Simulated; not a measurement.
# The band structure of MoSe₂, by element

A single layer of MoSe₂ with a hexagonal cell, 3.4 Å from its lowest to its highest nuclei, a = 3.288 Å in the plane. Calculated with the PBE functional and spin–orbit coupling (a plane-wave cutoff of 300 eV and 12 × 12 × 1 k-points). The size of the dots shows how much of each state lies on each element, as shares of the weight projected on atoms.

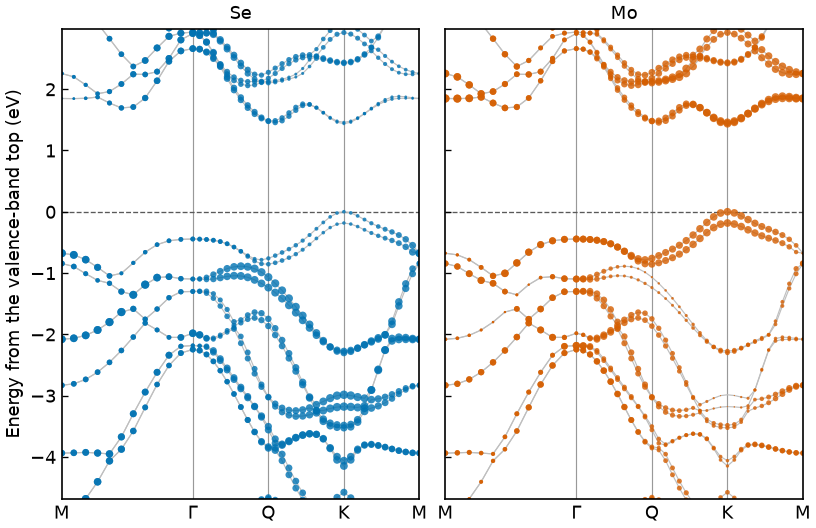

At the valence-band top, at K, 82 % of the weight lies on Mo and 18 % on Se. At the conduction-band bottom, at K, 87 % of the weight lies on Mo and 13 % on Se. Both band edges lie at K on this path. The smallest gap on the path, 1.44 eV, is a vertical one to within 0.01 eV. PBE as a rule gives too small a gap, so the measured one is probably larger.

Run time: 39 s on 4 threads of Intel Xeon at 2.50GHz (Skylake/Cascade Lake), shared host (SCF and bands, PBE, spin-orbit, MoSe2, 3 atoms, k-mesh 12×12×1, cutoff 300 eV).
